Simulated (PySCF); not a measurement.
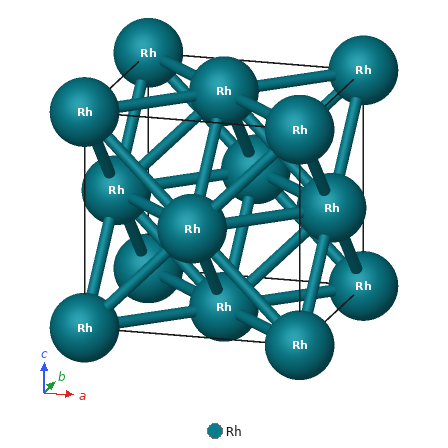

System: Rh, space group Fm-3m (No. 225). The picture shows the conventional cell.

The given structure:
```yaml
crystal:
  lattice:
    - [0.00000, 1.89785, 1.89785]
    - [1.89785, 0.00000, 1.89785]
    - [1.89785, 1.89785, 0.00000]
  atoms:
    - { symbol: Rh, position: [0.00000, 0.00000, 0.00000] }
```

Computed with PySCF 2.14.0: periodic DFT in Gaussian orbitals, no spin polarisation; energies at scaled volumes of the given cell, shape and fractions fixed, counted from the fit's minimum, third-order Birch-Murnaghan fit. Level: PBE.

k mesh 4×4×4; occupations Fermi–Dirac; smearing width 0.05 eV; potentials DZVP MOLOPT SR/GTH PBE; density cutoff 94 Ha; program settings basis Rh DZVP-MOLOPT-SR-GTH-q17.

What does the calculation give for the energy against volume? The volume takes the values 12.85, 13.12, 13.40, 13.67, 13.94, 14.22, 14.49 Å³/atom.

A third-order Birch–Murnaghan fit gives V0 = 13.83 Å³/atom, B0 = 266 GPa and B′ = 5.2. The energy is 67.21 meV/atom at volume 12.85 Å³/atom and 23.74 meV/atom at 14.49 Å³/atom; the lowest computed point is at volume 13.94 Å³/atom (0.75 meV/atom).

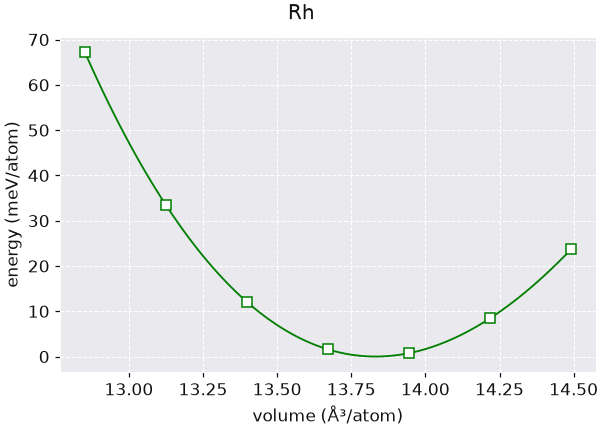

Caveats: coarse k mesh.

Cost: the PySCF run behind this took 4.4 min (wall time) on 4 threads of AMD EPYC 7R43 (Zen 3). The host was shared with other jobs, which can slow a run.
